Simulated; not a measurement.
# NaCl: how well the lattice conducts heat

NaCl, cubic, space group Fm3̄m (No. 225); a = 5.464 Å. LDA force constants from the program, at the computed lattice constants; third-order terms from a 3 × 3 × 3 supercell, between atoms up to 4.0 Å apart, 19 × 19 × 19 phonon wavevectors.

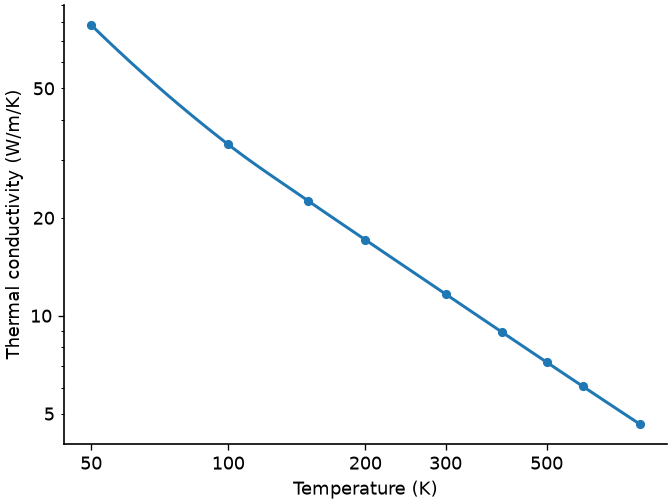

At 300 K the lattice conducts 12 W/m/K. From 300 K up the conductivity falls as T to the power −0.94, close to the 1/T that scattering between three phonons gives. Three-phonon scattering and scattering by natural isotopes are included, solved beyond the relaxation-time approximation. Four-phonon processes, which would lower the values, aren't included, nor are surfaces and defects, which limit real samples at low temperature.

Cost of the run (finite-displacement phonons and thermal conductivity, LDA, NaCl, 2 atoms in the unit cell, k-mesh 6×6×6, cutoff 420 eV, q-mesh 6×6×6, third-order supercell 3×3×3, dense mesh 19×19×19): 16 min of wall time on 8 threads of Arm Neoverse V2, shared host.
